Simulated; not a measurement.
## CrH8O4F2 (charge −1): single-point calculation

The run: single-point calculation of CrH8O4F2 (trans-CrF2(H2O)4), charge −1, multiplicity 4. Method and program: UKS PBE-D4/def2-TZVPD.

The geometry comes from this level: B3LYP-D4/def2-SVP.

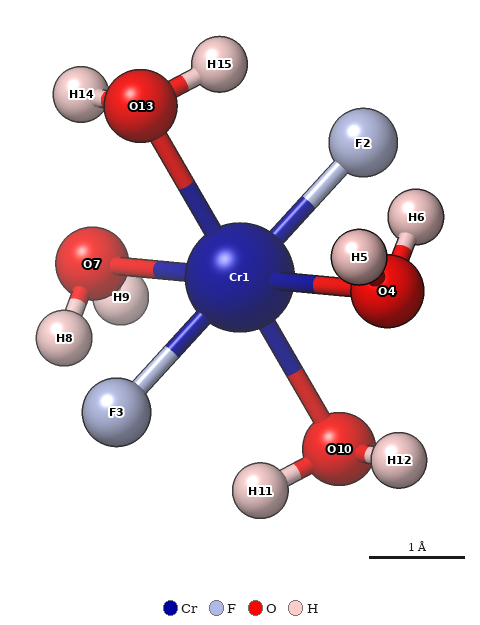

The structure (ball-and-stick view, seen at a tilt; atoms are numbered from 1 in the order of the input). Sticks mark near contacts.

The input
```yaml
crystal:
  periodic: [false, false, false]
  atoms:
    - {symbol: Cr, position_ang: [-0.000015, 0.000610, -0.000137]}
    - {symbol: F, position_ang: [0.594526, -0.704316, 1.709556]}
    - {symbol: F, position_ang: [-0.594352, 0.704806, -1.710316]}
    - {symbol: O, position_ang: [2.264453, 0.250504, 0.112643]}
    - {symbol: H, position_ang: [2.758640, -0.409035, -0.393040]}
    - {symbol: H, position_ang: [2.032460, -0.185770, 0.973818]}
    - {symbol: O, position_ang: [-2.263827, -0.252084, -0.114621]}
    - {symbol: H, position_ang: [-2.032173, 0.189199, -0.973170]}
    - {symbol: H, position_ang: [-2.758134, 0.404318, 0.394836]}
    - {symbol: O, position_ang: [0.165333, 2.146145, 0.210684]}
    - {symbol: H, position_ang: [-0.107399, 2.145604, -0.736378]}
    - {symbol: H, position_ang: [1.125949, 2.285620, 0.197230]}
    - {symbol: O, position_ang: [-0.166557, -2.145061, -0.210993]}
    - {symbol: H, position_ang: [-1.126969, -2.285730, -0.195703]}
    - {symbol: H, position_ang: [0.108075, -2.144810, 0.735570]}
basis:
  gaussian: {orbitals: def2-TZVPD, initial_orbitals: start.molden}
total_charge: -1
magnetization: {spin_polarized: true, initial_magnetization: 3}
hamiltonian: {xc: pbe, dispersion: d4}
scf: {omitted_lower_state_checks: [starts]}
output: {orbitals: {seedname: orbitals}}
```

Hardware: 4 threads of Intel Xeon, 11 GiB of memory available, shared host.

Launched with:
```bash
dft run in.yaml --threads 4 --pin off --events-out ev --progress --plain --max-ram 8704MiB
```

Log
```
Functional definition: PBE
  name "PBE"
  cite "Perdew, Burke & Ernzerhof, Phys. Rev. Lett. 77, 3865 (1996) doi:10.1103/PhysRevLett.77.3865"
  parent pbe
  parameter kappa = 0.804
  parameter beta = 0.06672455060314922
  exchange = pbe_x(kappa = kappa, mu = beta*pi^2/3)
  correlation = pbe_c(beta = beta)
these checks for a lower state are left out or cut short: starts
1980 factors; their error is unknown
mean field evaluation 1: about -42164.4872 eV, gradient 1.0e1 eV
mean field evaluation 2: about -42164.8243 eV, gradient 4.4e-1 eV
mean field evaluation 4: about -42164.8030 eV, gradient 4.4e-1 eV
mean field evaluation 8: about -42164.8036 eV, gradient 1.3e-4 eV
mean field -42164.80355884 eV, -1549.5279504572 hartree, gradient 1.0e-5 eV, S^2 4.656710; 0 other end points of the search recorded, 0 dependent functions left out
reference -42164.80360724 eV, -1549.5279522358 hartree; 43, 40 occupied and 317, 320 virtual orbitals, 1980 factors
Total energy: -42165.13904662 eV, -1549.5402794054 hartree
Checks for a lower state left out: starts
```

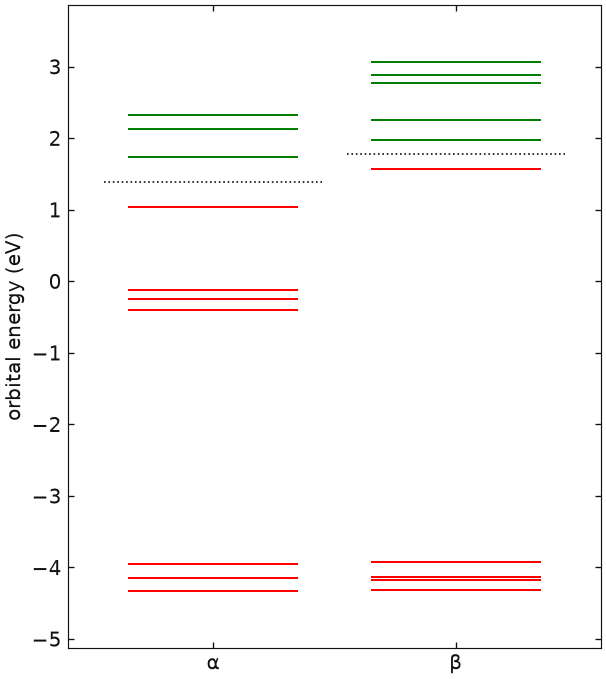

Orbital energies near the frontier for α and β spins; the dotted line parts filled from empty levels, and levels within 0.02 eV of each other stand side by side. α: highest filled 1.03 eV, lowest empty 1.74 eV, 0.71 eV apart; β: highest filled 1.57 eV, lowest empty 1.98 eV, 0.41 eV apart.

Results in brief

| quantity | value |
| --- | --- |
| outcome | converged |
| total energy | −42165.1390 eV |
| mean-field energy | −42164.8036 eV |
| dispersion energy | −0.3354 eV |
| ⟨S²⟩ | 4.657 |
| SCF solution under orbital rotations | stable |
| HOMO (either spin) | 1.57 eV |
| LUMO (either spin) | 1.74 eV |
| wall time | 7.5 s (CPU time 27 s) |
| peak memory | 0.84 GiB |

Remarks

⟨S²⟩ is 4.66 against 3.75 for a pure state: the solution is spin-contaminated. The highest filled orbital lies above zero: either the extra electron isn't bound at this level, or the self-interaction error of the functional lifts the level.
